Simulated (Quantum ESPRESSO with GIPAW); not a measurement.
# AlN: NMR parameters from first principles

Aim: the magnetic shielding of every site in AlN.

Program: Quantum ESPRESSO with GIPAW 8.0dev (patched build). Level of theory: DFT, PBE, plane-wave PAW (pslibrary 1.0.0 recipes), scalar-relativistic, GIPAW; a patched development version of the program. Results are calculated unless marked as measured.

The database entry behind the starting cell differs from later determinations by our own check (inner coordinate u about 0.002 short), so it need not match the best structure at ambient conditions.

### 1. The structure

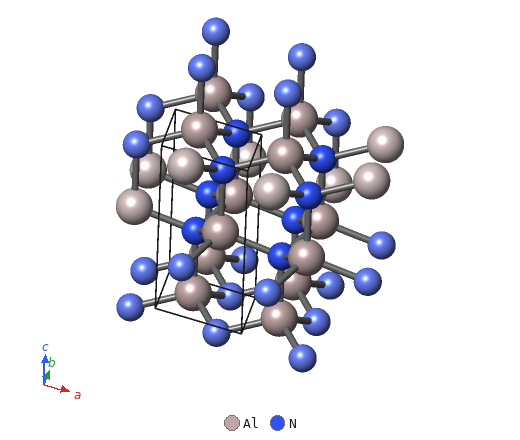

Start, viewed slightly off an axis; aluminium light grey, nitrogen blue. 2×2×1 cells are drawn. Some periodic images of atoms are drawn too.

Coordinates:

```cif
data_structure
_symmetry_space_group_name_H-M 'P6_3mc'
_symmetry_Int_Tables_number 186
_cell_length_a 3.1130
_cell_length_b 3.1130
_cell_length_c 4.9810
_cell_angle_alpha 90.000
_cell_angle_beta 90.000
_cell_angle_gamma 120.000
_cell_volume 41.80
loop_
_atom_site_label
_atom_site_type_symbol
_atom_site_symmetry_multiplicity
_atom_site_Wyckoff_symbol
_atom_site_fract_x
_atom_site_fract_y
_atom_site_fract_z
_atom_site_occupancy
Al1 Al 2 b 0.66667 0.33333 0.50000 1
N1 N 2 b 0.66667 0.33333 0.88000 1
```

The cell is an entry of the Crystallography Open Database; it need not be the form that is stable at ambient conditions.

### 2. Ground state

The shielding is a linear response of the occupied states, which this run provides. It is converged far beyond what an energy needs, since the response uses the wavefunctions themselves. No empty states are asked for: the response is solved without them. The mesh has a spacing of 0.32 Å⁻¹ at most. The PAW files were made with ld1.x from the pslibrary 1.0.0 recipes, with GIPAW reconstruction switched on.

Contents of scf.in:

```
&control
  calculation = 'scf'
  prefix = 'x'
  outdir = './tmp/'
  pseudo_dir = './'
/
&system
  ibrav = 0
  nat = 4
  ntyp = 2
  ecutwfc = 55
  ecutrho = 340
  nbnd = 8
/
&electrons
  conv_thr = 1.0d-10
  mixing_beta = 0.7
  electron_maxstep = 100
/
ATOMIC_SPECIES
  Al 26.982 Al.pbe-n-kjpaw_psl.1.0.0-gipaw.UPF
  N 14.007 N.pbe-n-kjpaw_psl.1.0.0-gipaw.UPF
CELL_PARAMETERS angstrom
  3.11300000 0.00000000 0.00000000
  -1.55650000 2.69593708 0.00000000
  0.00000000 0.00000000 4.98100000
ATOMIC_POSITIONS crystal
  Al 0.66666667 0.33333333 0.50000000
  Al 0.33333333 0.66666667 0.00000000
  N 0.66666667 0.33333333 0.88000000
  N 0.33333333 0.66666667 0.38000000
K_POINTS automatic
  8 8 4 0 0 0
```

Command:

```
$ mpirun -np 2 pw.x -nk 2 -in scf.in > scf.out
```

The program printed:

```text
using ibrav=0 with symmetry is DISCOURAGED, use correct ibrav instead

     bravais-lattice index     =            0
     lattice parameter (alat)  =       5.8827  a.u.
     unit-cell volume          =     282.0993 (a.u.)^3
     number of atoms/cell      =            4
     number of atomic types    =            2
     number of electrons       =        16.00
     number of Kohn-Sham states=            8
     kinetic-energy cutoff     =      55.0000  Ry
     charge density cutoff     =     340.0000  Ry
     scf convergence threshold =      1.0E-10
     mixing beta               =       0.7000
     number of iterations used =            8  plain     mixing
     Exchange-correlation= SLA-PW-PBX-PBC
                           (   1   4   3   4   0   0   0)
[...]
Al                3.00    26.98200     Al( 1.00)
     N                 5.00    14.00700     N ( 1.00)

     12 Sym. Ops. (no inversion) found ( 6 have fractional translation)
[...]
number of k points=    30
[...]
Dense  grid:    29911 G-vectors     FFT dimensions: (  36,  36,  60)

     Smooth grid:    15489 G-vectors     FFT dimensions: (  27,  27,  48)

     Check: negative core charge=   -0.000002

     Initial potential from superposition of free atoms

     starting charge      15.9954, renormalised to      16.0000
     Starting wfcs are   16 randomized atomic wfcs

     Self-consistent Calculation

     iteration #  1     ecut=    55.00 Ry     beta= 0.70
     Davidson diagonalization with overlap
     ethr =  1.00E-02,  avg # of iterations =  2.0

     total energy              =    -135.31276955 Ry
     estimated scf accuracy    <       1.22323129 Ry

     iteration #  2     ecut=    55.00 Ry     beta= 0.70
     Davidson diagonalization with overlap
     ethr =  7.65E-03,  avg # of iterations =  2.2

     total energy              =    -135.72995247 Ry
     estimated scf accuracy    <       0.79165413 Ry

     iteration #  3     ecut=    55.00 Ry     beta= 0.70
     Davidson diagonalization with overlap
     ethr =  4.95E-03,  avg # of iterations =  2.0

     total energy              =    -135.83824742 Ry
     estimated scf accuracy    <       0.01540763 Ry

[...]
total energy              =    -135.85033065 Ry
[...]
iteration # 16     ecut=    55.00 Ry     beta= 0.70
     Davidson diagonalization with overlap
     ethr =  1.34E-11,  avg # of iterations =  2.0

     total energy              =    -135.85033065 Ry
     estimated scf accuracy    <          3.7E-10 Ry

     iteration # 17     ecut=    55.00 Ry     beta= 0.70
     Davidson diagonalization with overlap
     ethr =  2.32E-12,  avg # of iterations =  2.2

     End of self-consistent calculation
     [one-electron energies left out]

!    total energy              =    -135.85033065 Ry
     total all-electron energy =     -1190.733469 Ry
     estimated scf accuracy    <          7.3E-12 Ry

     The total energy is the sum of the following terms:
     one-electron contribution =      -1.31222902 Ry
     hartree contribution      =      11.40883486 Ry
     xc contribution           =     -17.14225722 Ry
     ewald contribution        =     -43.48644829 Ry
     one-center paw contrib.   =     -85.31823099 Ry

     convergence has been achieved in  17 iterations
[...]
JOB DONE.
```

Run time: 59 s. Hardware: 2 MPI ranks of Arm Neoverse N1, shared host; peak memory 0.27 GiB; 82 s of CPU time.

It converged in 17 cycles to an estimated accuracy of 7e-12 Ry, on 30 irreducible k-points.

### 3. Shieldings

The job finds the current that a weak uniform field induces (applied as a long wave, q_gipaw) and the field that this current makes at each nucleus. On atoms with p or d valence electrons much of the paramagnetic part arises close to the nucleus, where the PAW partial waves rebuild the true states. pawproj makes the reconstruction use the PAW data sets' own projectors.

Contents of nmr.in:

```
&inputgipaw
  job = 'nmr'
  prefix = 'x'
  tmp_dir = './tmp/'
  restart_mode = 'from_scratch'
  verbosity = 'low'
  q_gipaw = 0.01
  spline_ps = .true.
  conv_threshold = 1.0d-14
  use_nmr_macroscopic_shape = .true.
  pawproj(1) = .true.
  pawproj(2) = .true.
/
```

Command:

```
$ mpirun -np 2 gipaw.x -nk 2 -in nmr.in > nmr.out
```

The program printed:

```text
[banner, memory and clock lines left out]
[a note of our patched build left out]

     Parallelizing q-star over 1 images

     IMPORTANT: XC functional enforced from input :
     Exchange-correlation= PBE
                           (   1   4   3   4   0   0   0)
     Any further DFT definition will be discarded
     Please, verify this is what you really want

     Check: negative core charge=   -0.000002
[...]
WARNING: some symmetry operations do not permute x, y and z, so the susceptibility and the shape term are
     wrong: all shieldings move alike (in wurtzite BN nosym gave 13 and 6 ppm more at 3 and 6 points an axis).
     Run pw.x with nosym, and raise the mesh until the susceptibility stays

     alpha_pv=     30.3381 eV

     spline_ps is .false., expect some extrapolation errors

     q-space interpolation up to    66.00 Rydberg

     GIPAW job: nmr
     NMR macroscopic correction: yes
             0.6667          0.0000          0.0000
             0.0000          0.6667          0.0000
             0.0000          0.0000          0.6667
[...]
Computing the magnetic susceptibility     isolve=0    ethr=  0.1000E-13
     Starting from scratch
     k-point #    1 of    15      pool #  1    cpu time:       8.4
[...]
End of magnetic susceptibility calculation

     f-sum rule (1st term):
           -15.7205          0.0000          0.0000
             0.0000        -15.7205         -0.0000
             0.0000         -0.0000        -15.7145

     f-sum rule (2nd term):
            -0.2338         -0.0000         -0.0000
            -0.0000         -0.2338          0.0000
             0.0000          0.0000         -0.2354

     f-sum rule (should be   -15.9495):
           -15.9542         -0.0000         -0.0000
             0.0000        -15.9542         -0.0000
             0.0000         -0.0000        -15.9498

[... susceptibilities left out ...]
     Contributions to the NMR chemical shifts: -------------------------------

     Macroscopic shape contribution in ppm:                    6.52
             9.1942         -0.0000         -0.0000
            -0.0000          9.1942         -0.0000
            -0.0000         -0.0000          1.1623

     Core contribution in ppm:

     Atom  1  Al  pos: (  0.500000  0.288675  0.800032)  core sigma:         766.76
     Atom  2  Al  pos: ( -0.000000  0.577350  0.000000)  core sigma:         766.76
     Atom  3  N   pos: (  0.500000  0.288675  1.408057)  core sigma:         235.78
     Atom  4  N   pos: ( -0.000000  0.577350  0.608024)  core sigma:         235.78

     Bare contribution in ppm:

     Atom  1  Al  pos: (  0.500000  0.288675  0.800032)  bare sigma:         -20.69
[...]
Atom  2  Al  pos: ( -0.000000  0.577350  0.000000)  bare sigma:         -20.69
[...]
Atom  3  N   pos: (  0.500000  0.288675  1.408057)  bare sigma:           6.07
[...]
Atom  4  N   pos: ( -0.000000  0.577350  0.608024)  bare sigma:           6.07
[...]
Diamagnetic contribution in ppm:

     Atom  1  Al  pos: (  0.500000  0.288675  0.800032)  dia sigma:           2.50
[...]
Atom  2  Al  pos: ( -0.000000  0.577350  0.000000)  dia sigma:           2.50
[...]
Atom  3  N   pos: (  0.500000  0.288675  1.408057)  dia sigma:           6.68
[...]
Atom  4  N   pos: ( -0.000000  0.577350  0.608024)  dia sigma:           6.68
[...]
Paramagnetic contribution in ppm:

     Atom  1  Al  pos: (  0.500000  0.288675  0.800032)  para sigma:        -305.97
[...]
Atom  2  Al  pos: ( -0.000000  0.577350  0.000000)  para sigma:        -305.97
[...]
Atom  3  N   pos: (  0.500000  0.288675  1.408057)  para sigma:         -80.10
[...]
Atom  4  N   pos: ( -0.000000  0.577350  0.608024)  para sigma:         -80.10
[...]
Paramagnetic US occ-occ contribution in ppm:

     Atom  1  Al  pos: (  0.500000  0.288675  0.800032)  para_oo sigma:          -1.50
[...]
Atom  2  Al  pos: ( -0.000000  0.577350  0.000000)  para_oo sigma:          -1.50
[...]
Atom  3  N   pos: (  0.500000  0.288675  1.408057)  para_oo sigma:          -0.51
[...]
Atom  4  N   pos: ( -0.000000  0.577350  0.608024)  para_oo sigma:          -0.51
[...]
Paramagnetic US L_R Q_R contribution in ppm:

     Atom  1  Al  pos: (  0.500000  0.288675  0.800032)  para_lq sigma:           1.72
[...]
Atom  2  Al  pos: ( -0.000000  0.577350  0.000000)  para_lq sigma:           1.72
[...]
Atom  3  N   pos: (  0.500000  0.288675  1.408057)  para_lq sigma:         -51.40
[...]
Atom  4  N   pos: ( -0.000000  0.577350  0.608024)  para_lq sigma:         -51.40
[...]
Total NMR chemical shifts in ppm: ---------------------------------------
     (adopting the Simpson convention for anisotropy and asymmetry)-----------

     Atom  1  Al  pos: (  0.500000  0.288675  0.800032)  Total sigma:         449.34
           456.3625          0.0000         -0.0000
             0.0000        456.3625          0.0000
            -0.0000          0.0000        435.2972

     Al      1    anisotropy:    -21.07    eta:    0.0000
[...]
Atom  2  Al  pos: ( -0.000000  0.577350  0.000000)  Total sigma:         449.34
[... its tensor is left out ...]
     Atom  3  N   pos: (  0.500000  0.288675  1.408057)  Total sigma:         123.02
           122.6902         -0.0000         -0.0000
            -0.0000        122.6902          0.0000
            -0.0000          0.0000        123.6897

     N       3    anisotropy:      1.00    eta:    0.0000
[...]
Atom  4  N   pos: ( -0.000000  0.577350  0.608024)  Total sigma:         123.02
[... its tensor is left out ...]
```

Wall time 3.4 min (2 MPI ranks); peak memory 0.18 GiB.

The f-sum rule is met to 0.0047 of 15.9 (0.03 %). Converged shieldings require that this miss be small, but a small miss does not prove them. gipaw.x warns that with these symmetry operations the susceptibility and the shape term are unreliable; the other terms are not touched.

From the symmetric part of each tensor, with principal values σ11 ≤ σ22 ≤ σ33: σ_iso is their mean, the span is σ33 − σ11 and the skew 3(σ_iso − σ22)/span. (gipaw.x prints an anisotropy in another convention.)

```
site  atom no.  atoms in cell  σ_iso (ppm)  span (ppm)   skew
  Al         1              2        442.8        13.0  -1.00
   N         3              2        116.5         9.0   1.00
```

The printed totals hold a macroscopic shape term of 6.5 ppm, which is taken off the shieldings here and below (some reference lines add a sphere's term back, as they say). It is the term of a spherical sample, from the valence susceptibility, a rough estimate, since the susceptibility converges slowly and lacks part of the PAW terms, above all in hexagonal and trigonal cells. Differences within the crystal don't depend on it, but shieldings of different compounds can't be compared to better than a few ppm without it.

An axis of order three or more runs through Al and N, so two principal values coincide and the skew is ±1. In this run the largest span is that of Al (site symmetry 3m), with principal values 434.1, 447.2 and 447.2 ppm.

How the isotropic values are made up (ppm). The core part is that of the free atom's core; bare is the current of the smooth valence states; the last two are what the PAW spheres add to the diamagnetic and the paramagnetic current:

```
site   core   bare  reconstruction, dia  reconstruction, para
  Al  766.8  -20.7                  2.5                -305.7
   N  235.8    6.1                  6.7                -132.0
```

27Al also has a quadrupolar coupling here. It is not given: on PAW files the efg job of this gipaw.x leaves out the augmentation charge of neighbouring atoms and can miss by tens of per cent.

### 4. NMR parameters by site

Covalently bonded atoms count as neighbours within 1.18 times the sum of their radii. Otherwise a cation's neighbours lie within 1.2 times its shortest bond (1.3 for large cations, each anion's radius taken off where they differ), and an anion's are the cations that count it.

```
site  atom no.  atoms in cell  surroundings  bonds (Å)  σ_iso (ppm)
  Al         1              2          AlN4      1.894        442.8
   N         3              2  bound to Al4      1.894        116.5
```

### 5. Cost against result

Each row names what was changed: another cell volume at fixed fractional coordinates shows the pull of bond length; another file of one element tests how much hangs on the way the file is built; another functional shows how far the paramagnetic term hangs on the exchange-correlation form; another mesh tests the sampling of the zone.

Changes of σ_iso (ppm) against the run above (PBE, cutoffs 55 and 340 Ry, mesh 8×8×4, 7.3 min). Times are CPU times of pw.x and gipaw.x together, on 2 MPI ranks of Arm Neoverse N1, shared host; on a shared host they are rough.

| run | CPU time | f-sum miss | Al | N |
| --- | --- | --- | --- | --- |
| volume × 1.040 | 7.5 min | 0.0053 | +1.3 | -5.0 |
| file Al.pbe-nl-kjpaw | 5.9 min | 0.0047 | +1.0 | +0.1 |
| revPBE | 7 min | 0.0045 | +6.7 | +4.6 |
| mesh 10×10×6 | 12 min | 1.0e-3 | +0.3 | +1.2 |

The largest move is +6.7 ppm, on Al, from revPBE.

### 6. What goes wrong with a poor setting

One more run, with a slip of the kind that is easily made.

nmr.in, as its differences from that of step 3:

```diff
@@ -1,3 +1,3 @@
 &inputgipaw
-  job = 'nmr'
+  job = 'magres'
   prefix = 'x'
```

The program printed:

```text
[a note of our patched build left out]

     Parallelizing q-star over 1 images

     IMPORTANT: XC functional enforced from input :
     Exchange-correlation= PBE
                           (   1   4   3   4   0   0   0)
     Any further DFT definition will be discarded
     Please, verify this is what you really want

     Check: negative core charge=   -0.000002
[...]
alpha_pv=     30.3381 eV

     spline_ps is .false., expect some extrapolation errors

     q-space interpolation up to    66.00 Rydberg

     GIPAW job: magres

     Error in routine gipaw_main:
     wrong or undefined job in input

     stopping ...
```

It took 7.6 s on 2 MPI ranks; peak memory 0.18 GiB.

The program stopped with an error: Error in routine gipaw_main: wrong or undefined job in input. The fault: an unknown job. 

### 7. Summary of results

```
27Al shielding without shape term : 442.8 ppm
15N shielding without shape term  : 116.5 ppm
```

In words: 27Al has one site (AlN4), with isotropic shielding 442.8 ppm (shape term left out). A shift needs a reference, δ = σ_ref − σ, fixed on measured compounds; for 27Al of this kind at this level too few were at hand, or they scattered too widely about a line, so none is given. Going to mesh 10×10×6 changes no isotropic shielding by more than 1.3 ppm, a first measure of the error left in that respect. A higher cutoff was not carried through on these files. The largest change with the functional is 6.7 ppm in absolute shielding; part of that drops out once each functional has its own reference line. This build of gipaw.x prints that it is not audited and that its numbers are no references by themselves. It also reports spline_ps as false although the input sets it; why was not traced.

[Banner, clock, file and message-heading lines were taken out of the pw.x and gipaw.x logs.]

[Logs are printed without paths, hosts, clocks, repeated set-up lines and the standing remarks that a program may print on its own settings, such as how far it seeks lower states.]

[Hosts, paths, dates, database ids (printed as entryN), source tags and the programs' standing remarks are cut or masked in the printed files.]

[Where no reference line passes its bar on scatter, no shift is given, so a measured shift of this compound may stand uncompared.]
